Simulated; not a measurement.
**Single-point calculation of CuO**

CuO (4 atoms in the cell), computed with DFT PBE+U, scalar-relativistic, plane waves, PAW, Ueff = 4 eV on Cu d, spin-polarised.

The structure derives from a Materials Project entry.

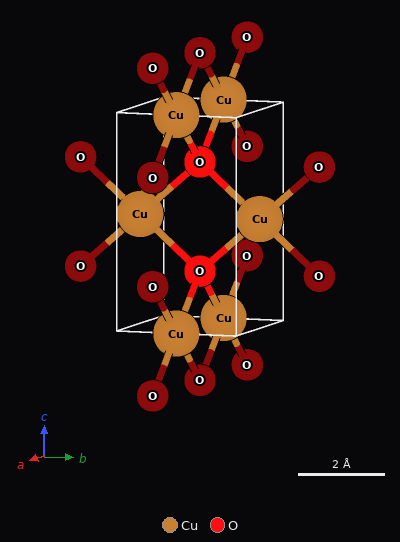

**Figure 1.** The structure as given in the input (ball-and-stick view of the cell of the calculation, seen slightly off an axis; neighbours outside the cell are drawn fainter). An atom can appear more than once, as a periodic image.

Input file
```yaml
crystal:
  lattice:
    - [1.990968, -2.15355, 0.0]
    - [1.990968, 2.15355, 0.0]
    - [0.0, 0.0, 5.155928]
  atoms:
    - { symbol: Cu, position: [0.0, 0.5, 0.0], spin: 1.0 }
    - { symbol: Cu, position: [0.5, 0.0, 0.5], spin: 1.0 }
    - { symbol: O, position: [0.5, 0.5, 0.25] }
    - { symbol: O, position: [0.5, 0.5, 0.75] }
basis:
  ecutwfc: 420
kpoints:
  mp_grid: { grid: [6, 6, 4] }
hamiltonian:
  xc: pbe
  hubbard: { sites: [{ species: Cu, l: d, u_eff: 4.0 }] }
scf:
  occupations: { method: gaussian, width: 0.1 }
  lower_state_search: "off"
output:
  forces: true
  stress: true
  eigenvalues: true
  populations: true
magnetization:
  spin_polarized: true
```

Machine: 2 threads of Arm Neoverse V1, 24 GiB of memory available, shared host.

Command:
```bash
dft run input.yaml --threads 2 --pin off --max-ram 7168MiB --backend cpu --events-out ev --progress --plain --runs-dir out
```

Output
```
Cu: projections on atomic orbitals take those of the free atom [Ne] 3s2 3p6 3d10 4s1, of charge +0.00 (hamiltonian.pseudopotentials.projection_atoms); the dataset's partial waves leave at most 2.0e-6 of an orbital's norm unspanned inside its sphere
O: projections on atomic orbitals take those of the free atom [He] 2s2 2p4, of charge +0.00 (hamiltonian.pseudopotentials.projection_atoms); the dataset's partial waves leave at most 1.9e-8 of an orbital's norm unspanned inside its sphere
Engine: dft, aarch64-unknown-linux-gnu
Pseudopotentials: kind: paw
Pseudopotential: Cu, paw, valence charge 19, recommended cutoff 420 eV (normal), Cu.paw
Pseudopotential: O, paw, valence charge 6, recommended cutoff 420 eV (normal), O.paw
Functional definition: PBE
  parameter kappa = 0.804
  parameter beta = 0.06672455060314922
  exchange = pbe_x(kappa = kappa, mu = beta*pi^2/3)
  correlation = pbe_c(beta = beta)
Crystal: 4 atoms, lattice volume = 44.214 Å³
Basis set: ecut = 420 eV, 841 PW (Γ), exchange–correlation on 40×40×72 points (8 copies of the dense FFT grid, shifted against one another)
Bands: 32, of which v1, the nominal top of the filled ones, is band 25 counted from 1 (24 counted from 0)
Symmetry: 8 space group operations
Space group: Cccm (ITA 66), of the structure as read, at distance tolerance 3.5e-5 Å
Magnetic group: BNS 66.491 (UNI 589), of the structure as read, at distance tolerance 3.5e-5 Å
k-points: 39 of 144
Non-local potential: Cu, projectors of the file, l = 0: 3, l = 1: 2, l = 2: 3, l = 3: 1
Non-local potential: O, projectors of the file, l = 0: 2, l = 1: 2, l = 2: 1
PAW form: soft (Blöchl's): semilocal exchange-correlation on the pseudo side does not see the compensation charge
PAW one-centre angular grid: Cu, 590 points (default); XC on 64 Gauss nodes
PAW one-centre angular grid: O, 110 points (default); XC on 64 Gauss nodes
Initial density: superposition of atomic densities (chi_scale 0.1, normalization cell, long waves kept (reshape's long-wave potential 0.00 eV rms))
Starting moments: Σ|m| = 2 μB on 2 of 4 sites
Initial wavefunctions: pseudopotential atomic-orbital guess
Functional: x = pbe(κ = 0.804, μ = 0.2195149727645171), c = pbe(β = 0.06672455060314922)
iter 1 solved again at ethr=2.18e-3 eV; its pass at ethr=3.10e-3 eV (dr2=1.09e0 eV) is discarded
SCF iter   1: F=—  HF=-14380.071683 eV  |F-HF|=—  |Δ(HF+E_count)|=         —  Δρ=1.06e-1 (↑7.27e-2 ↓1.06e-1)  dr2=1.10e0  dr2_m=2.90e0  M=0.405 μB ∫|m|=0.466 μB  β_m=0.30  ethr=2.18e-3  ⟨swp⟩=1.0  Hψ=11805  notcnv=0
preconditioner: auto → Kerker (q_TF=auto, 2.785 Å⁻¹)  [metal: Δε(μ)=0.027 eV  Ē_g=13.973 eV  σ=0.100 eV  W_gap=0.15  n_scr=16 (ndim 8)  ℏωp=32.6 eV  f_vac=0.007  D(μ)=2.34/eV (n_scr^D=18)]
spin=Collinear: Kerker preconditioning applied to the charge; magnetization (m = ρ↑ − ρ↓) channel mixes plain (no charge-response kernel on spin).
SCF iter   2: F=—  HF=-14380.239785 eV  |F-HF|=—  |Δ(HF+E_count)|=   1.68e-1  Δρ=6.44e-2 (↑6.44e-2 ↓5.27e-2)  dr2=1.42e-1  dr2_m=1.26e0  M=0.514 μB ∫|m|=0.565 μB  β_m=0.30  ethr=2.18e-3  ⟨swp⟩=2.4  Hψ=3866  notcnv=0
SCF iter   3: F=—  HF=-14380.469145 eV  |F-HF|=—  |Δ(HF+E_count)|=   2.29e-1  Δρ=4.69e-2 (↑4.69e-2 ↓3.78e-2)  dr2=8.63e-2  dr2_m=6.55e-1  M=0.509 μB ∫|m|=0.554 μB  β_m=0.30  ethr=2.85e-4  ⟨swp⟩=2.3  Hψ=4303  notcnv=0  defer=98
SCF iter   4: F=—  HF=-14380.668638 eV  |F-HF|=—  |Δ(HF+E_count)|=   1.99e-1  Δρ=3.12e-2 (↑3.12e-2 ↓2.46e-2)  dr2=2.37e-2  dr2_m=3.12e-1  M=0.534 μB ∫|m|=0.574 μB  β_m=0.30  ethr=1.73e-4  ⟨swp⟩=2.1  Hψ=4155  notcnv=0  defer=98
SCF iter   5: F=—  HF=-14380.712969 eV  |F-HF|=—  |Δ(HF+E_count)|=   4.43e-2  Δρ=2.28e-2 (↑2.28e-2 ↓1.67e-2)  dr2=1.74e-2  dr2_m=1.57e-1  M=0.542 μB ∫|m|=0.578 μB  β_m=0.30  ethr=4.74e-5  ⟨swp⟩=1.7  Hψ=3342  notcnv=0  defer=113
SCF iter   6: F=—  HF=-14380.732464 eV  |F-HF|=—  |Δ(HF+E_count)|=   1.95e-2  Δρ=1.76e-2 (↑1.35e-2 ↓1.76e-2)  dr2=7.01e-3  dr2_m=9.66e-2  M=0.512 μB ∫|m|=0.546 μB  β_m=0.30  ethr=3.47e-5  ⟨swp⟩=2.1  Hψ=3541  notcnv=0  defer=123
Mixer restart at iter 6: flushing history
spin-set hold released at iteration 6 (site moments contracting): the magnetisation degrees of freedom join the quasi-Newton model from the next iteration; the mixer history was flushed
SCF iter   7: F=—  HF=-14380.745053 eV  |F-HF|=—  |Δ(HF+E_count)|=   1.26e-2  Δρ=1.10e-2 (↑1.07e-2 ↓1.10e-2)  dr2=3.26e-4  dr2_m=4.76e-2  M=0.520 μB ∫|m|=0.551 μB  β_m=0.63  ethr=1.40e-5  ⟨swp⟩=2.2  Hψ=3847  notcnv=0  defer=158
SCF iter   8: F=—  HF=-14380.768451 eV  |F-HF|=—  |Δ(HF+E_count)|=   2.34e-2  Δρ=7.94e-3 (↑3.24e-3 ↓7.94e-3)  dr2=3.13e-2  dr2_m=2.60e-3  M=0.502 μB ∫|m|=0.527 μB  β_m=0.49  ethr=6.52e-7  ⟨swp⟩=3.2  Hψ=5523  notcnv=0  defer=158
SCF iter   9: F=—  HF=-14380.760792 eV  |F-HF|=—  |Δ(HF+E_count)|=   7.66e-3  Δρ=4.57e-4 (↑4.57e-4 ↓3.39e-4)  dr2=9.55e-5  dr2_m=3.89e-5  M=0.524 μB ∫|m|=0.547 μB  β_m=0.62  ethr=6.52e-7  ⟨swp⟩=2.9  Hψ=5590  notcnv=0  defer=159
SCF iter  10: F=—  HF=-14380.760812 eV  |F-HF|=—  |Δ(HF+E_count)|=   1.93e-5  Δρ=3.05e-4 (↑3.05e-4 ↓2.64e-4)  dr2=2.24e-5  dr2_m=2.75e-5  M=0.529 μB ∫|m|=0.551 μB  β_m=0.81  ethr=1.91e-7  ⟨swp⟩=2.1  Hψ=3496  notcnv=0  defer=159
SCF iter  11: F=—  HF=-14380.760868 eV  |F-HF|=—  |Δ(HF+E_count)|=   5.68e-5  Δρ=5.68e-4 (↑3.99e-4 ↓5.68e-4)  dr2=4.02e-5  dr2_m=8.60e-5  M=0.543 μB ∫|m|=0.565 μB  β_m=0.90  ethr=4.48e-8  ⟨swp⟩=2.0  Hψ=3584  notcnv=0  defer=159  recentre
SCF iter  12: F=—  HF=-14380.760872 eV  |F-HF|=—  |Δ(HF+E_count)|=   3.39e-6  Δρ=5.97e-4 (↑4.25e-4 ↓5.97e-4)  dr2=4.35e-5  dr2_m=9.63e-5  M=0.544 μB ∫|m|=0.566 μB  β_m=0.95  ethr=4.48e-8  ⟨swp⟩=1.0  Hψ=2336  notcnv=0  defer=159
SCF iter  13: F=—  HF=-14380.760824 eV  |F-HF|=—  |Δ(HF+E_count)|=   4.76e-5  Δρ=3.74e-4 (↑2.23e-4 ↓3.74e-4)  dr2=2.34e-5  dr2_m=3.14e-5  M=0.530 μB ∫|m|=0.551 μB  β_m=0.98  ethr=4.48e-8  ⟨swp⟩=1.7  Hψ=2844  notcnv=0  defer=159
SCF iter  14: F=—  HF=-14380.760803 eV  |F-HF|=—  |Δ(HF+E_count)|=   2.14e-5  Δρ=3.30e-5 (↑3.30e-5 ↓2.36e-5)  dr2=4.57e-7  dr2_m=2.43e-7  M=0.514 μB ∫|m|=0.535 μB  β_m=0.99  ethr=4.48e-8  ⟨swp⟩=1.6  Hψ=2904  notcnv=0  defer=159
SCF iter  15: F=—  HF=-14380.760803 eV  |F-HF|=—  |Δ(HF+E_count)|=   1.20e-7  Δρ=1.95e-5 (↑1.95e-5 ↓7.02e-6)  dr2=1.53e-7  dr2_m=3.83e-8  M=0.513 μB ∫|m|=0.535 μB  β_m=0.99  ethr=9.14e-10  ⟨swp⟩=2.2  Hψ=3439  notcnv=0  defer=159
SCF iter  16: F=—  HF=-14380.760803 eV  |F-HF|=—  |Δ(HF+E_count)|=   1.22e-7  Δρ=2.53e-5 (↑2.17e-5 ↓2.53e-5)  dr2=6.53e-8  dr2_m=2.06e-7  M=0.514 μB ∫|m|=0.535 μB  β_m=1.00  ethr=2.00e-10  ⟨swp⟩=7.2  Hψ=8490  notcnv=0
SCF iter  17: F=-14380.760803 eV  HF=-14380.760803 eV  |F-HF|=1.63e-9  |Δ(HF+E_count)|=   1.52e-7  Δρ=1.72e-6 (↑1.32e-6 ↓1.72e-6)  dr2=2.00e-9  dr2_m=7.76e-11  M=0.512 μB ∫|m|=0.534 μB  ethr=1.31e-10  ⟨swp⟩=3.2  Hψ=6795  notcnv=0
The SCF converged. Along the directions that its mixing steps explored, a Ritz value of the dielectric operator 1 − χ₀K read negative at each of the last 4 readings (its real part and the size of its imaginary part sum to between -0.60 and -0.58).
SCF 1 converged in 17 iterations: F = -14380.760803 eV  dr2 = 2.00e-9
  greatest PAW one-centre occupation: 1.000 electrons in one spin orbital (limit 2), on the Cu atom at site 1 (counted from 0), in its partial waves of l = 0
```

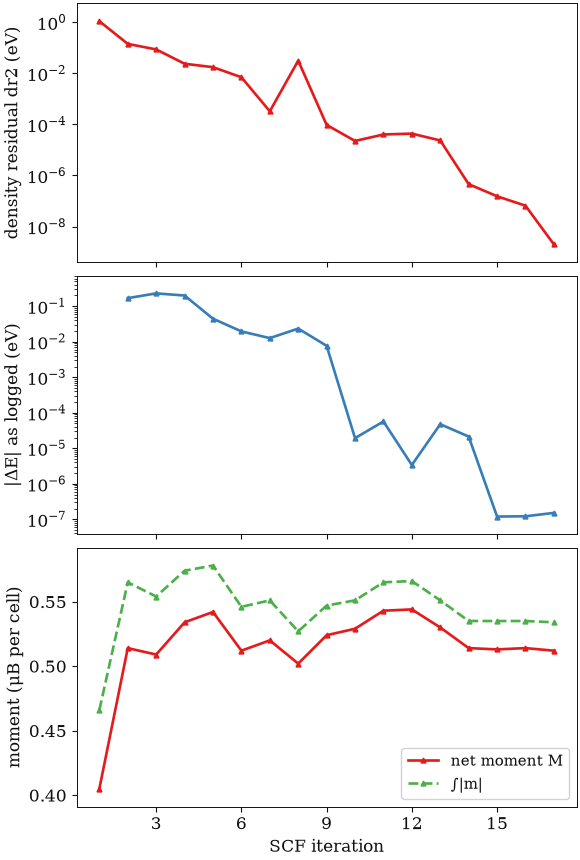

**Figure 2.** Convergence of the self-consistent field: density residual dr2, size of the energy change and magnetic moment against the SCF iteration. The residual comes down, with one marked jump up, by a factor of about 100, at step 8. The net moment goes from 0.4 to 0.5 μB per cell.

```
No search for a lower state was made along the close's negative reading: the deck asks for none (scf.lower_state_search: off) (following: asked_to_warn; scf.lower_state_search in the input reference).
SCF converged after 17 iterations
Magnetization: 0.5124 μB (25.2562 up, 24.7438 down)
Absolute magnetization: 0.5289 μB (∫|ρ↑−ρ↓|, with the PAW one-centre terms)
Spin contamination: 0.0058 ħ² per cell (⟨S²⟩ above its minimum at these occupations)
Per-site moments (μB) at R_I (Å): [(0.17301428200595295, 0.8053693978757361), (0.17301428200595262, 0.8053693978757362), (0.07650141312378975, 0.8053693978757362), (0.07650141312378975, 0.8053693978757361)]
Free energy (F): -14380.760803 eV
Harris-Foulkes:  -14380.760803 eV  (|F-HF|=1.63e-9)
Internal energy: -14380.745521 eV  (E = F + TS)
E sigma→0 (E₀):  -14380.753162 eV
Entropy (-TS):   -0.015282 eV (-3.820 meV/atom)
Fermi energy:    10.467849 eV
--- Per-component energies (eV) ---
  E_band       = -947.920452
  E_kinetic    = 942.921427
  E_local      = -10159.407005  (includes V_loc(G=0)·N_el)
  E_nonlocal   = 883.481557
  E_hartree    = 4406.387972
  E_xc         = -322.985222
  E_vxc        = -414.526083  (∫ρ·V_xc dr)
  E_hubbard    = 1.655588  (on-site DFT+U / exact-exchange correction)
  E_vhub       = -34.615074  (the Hubbard potential's part of the band-sum identity)
  E_paw        = -3643.901623  (= ΣΔE_a)
  E_vpaw       = -978.561648  (= ΣTr[D̂ρ^β])
  E_aug_tail   = 0.005600  (compensation charges beyond the density's cutoff)
  E_ewald      = -6488.903815
  E_smearing   = -0.015282  (= −TS)
  E_closure    = 0.000000  (closes the sum)
  Σ components = -14380.760803   (vs F -14380.760803, Δ=0.00e0)
--- Forces (eV/Å), atoms counted from 1 ---
  atom   1  Cu     0.00000000     0.00000000    -0.00000000
  atom   2  Cu     0.00000000     0.00000000     0.00000000
  atom   3  O      0.00000000     0.00000000     0.00000000
  atom   4  O      0.00000000     0.00000000    -0.00000000
  max |Σ_I F_I| component: 2.52e-29 eV/Å
--- Stress (GPa, compression-positive) ---
        3.333380      -0.000000       0.000000
       -0.000000       2.838587       0.000000
        0.000000       0.000000       4.133973
  P = ⅓ Tr σ = 3.4353 GPa (34.353 kbar)
--- Band table (eV; the first three rows and the last of 78) ---
  k-point 0 ↑: bands = ["-101.5084", "-101.5079", "-59.0406", "-59.0404", "-59.0225", "-59.0167", "-58.5998", "-58.5994", "-9.1336", "-7.7976", "2.2520", "4.5035", "4.6545", "5.7633", "6.0017", "6.2641", "6.8275", "6.8515", "6.9112", "6.9300", "7.2770", "7.2948", "7.7769", "8.2002", "10.8117", "11.0096", "12.0777", "16.9656", "18.0928", "24.2315", "25.3568", "25.4791"]
  k-point 1 ↑: bands = ["-101.5082", "-101.5079", "-59.0406", "-59.0404", "-59.0217", "-59.0176", "-58.5998", "-58.5995", "-8.9675", "-8.0307", "2.8120", "4.5730", "4.6876", "5.5150", "6.0350", "6.0870", "6.3287", "6.3408", "6.8628", "6.9178", "7.6589", "7.7208", "7.9339", "8.0104", "10.5783", "10.7434", "12.8523", "15.6625", "19.8800", "24.4239", "24.7757", "25.6588"]
  k-point 2 ↑: bands = ["-101.5080", "-101.5080", "-59.0405", "-59.0405", "-59.0197", "-59.0197", "-58.5996", "-58.5996", "-8.5314", "-8.5314", "4.1903", "4.1903", "4.6915", "4.6915", "6.0474", "6.0474", "6.0710", "6.0710", "6.8905", "6.8905", "7.4896", "7.4896", "8.4698", "8.4698", "10.3443", "10.3443", "14.2149", "14.2149", "22.4820", "22.4820", "25.0528", "25.0528"]
  k-point 38 ↓: bands = ["-101.2778", "-101.2778", "-58.7649", "-58.7649", "-58.7327", "-58.7327", "-58.5142", "-58.5142", "-7.6563", "-7.6563", "4.4232", "4.4232", "4.6770", "4.6770", "5.3399", "5.3399", "6.4275", "6.4275", "7.0413", "7.0413", "8.0910", "8.0910", "8.4292", "8.4292", "10.2914", "10.2914", "14.9718", "14.9718", "21.0177", "21.0177", "22.7956", "22.7956"]
Occupation matrices written to [file]
--- Löwdin populations: 4 sites ---
  site symbol       q [e]    m [muB]
     0     Cu     18.0544     0.1538
     1     Cu     18.0544     0.1538
     2      O      6.8468     0.1008
     3      O      6.8468     0.1008
  spilling = 0.003952 (of n_electrons = 50.000000)
```

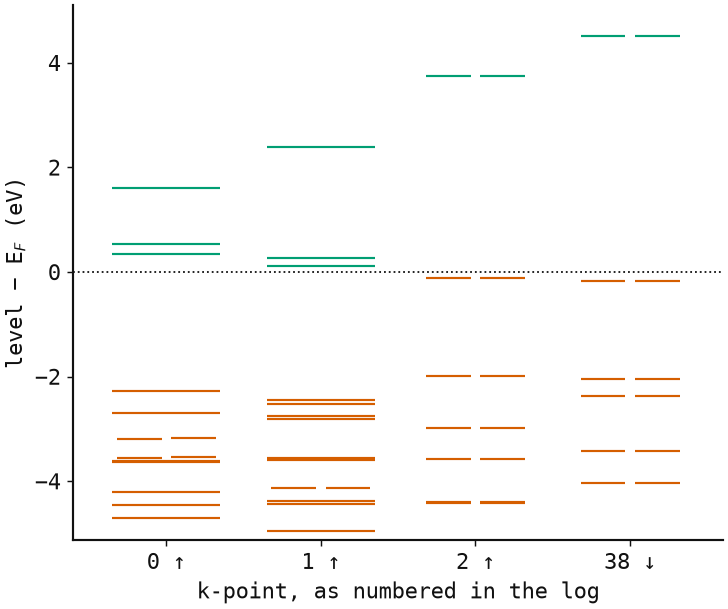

**Figure 3.** Kohn–Sham levels near the Fermi level (dotted) at the few k-points that the log prints; levels within 0.02 eV of each other stand side by side. The system is metallic on the full mesh.

Summary

```json
{"quantity": "outcome", "value": "converged"}
{"quantity": "space group (tolerance 0.01 Å)", "value": "Cccm (66)"}
{"quantity": "electrons treated", "value": "50"}
{"quantity": "free energy", "value": "−14380.7608 eV"}
{"quantity": "Fermi energy", "value": "10.468 eV"}
{"quantity": "gap on the k-point mesh", "value": "none (metallic)"}
{"quantity": "net moment of the cell", "value": "0.51 μB"}
{"quantity": "integrated absolute moment", "value": "0.53 μB"}
{"quantity": "pressure", "value": "3.44 GPa"}
{"quantity": "largest force (length of the vector)", "value": "under 0.001 eV/Å"}
{"quantity": "wall time", "value": "6.7 s (CPU time 13 s)"}
{"quantity": "peak memory", "value": "0.4 GiB"}
```

Remarks

The electronic state found may not be the lowest one. Warnings of the run: a screening estimate came out negative during mixing.
